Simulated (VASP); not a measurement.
# Density of states of Sn

Sn, cubic, space group Fd3̄m (No. 227); a = 6.596 Å. Computed with optB86b-vdW in VASP (8 × 8 × 8 k-points). The cell was relaxed with optB86b-vdW. Zero is the Fermi level.

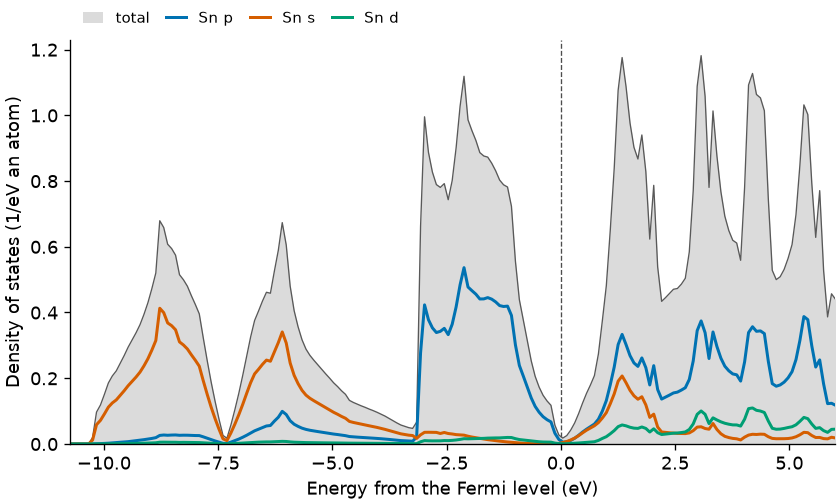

At the Fermi level there are 0.020 states per eV and atom. That is little: over the 2 eV below, the mean is 0.53, so the Fermi level sits in a dip. From about −10.2 eV up to zero the filled states follow one another without a break and hold 4 electrons an atom. The run's other 10 electrons an atom lie deeper. What lies between the atoms' spheres is in the total alone. No spin–orbit coupling is included, which for Sn changes the states noticeably.

The run (VASP, SCF and DOS, optB86b-vdW, Sn, 2 atoms, k-mesh 8×8×8, cutoff 400 eV) took 39 s on 2 MPI ranks of Intel Xeon Platinum 8488C (Sapphire Rapids), shared host.
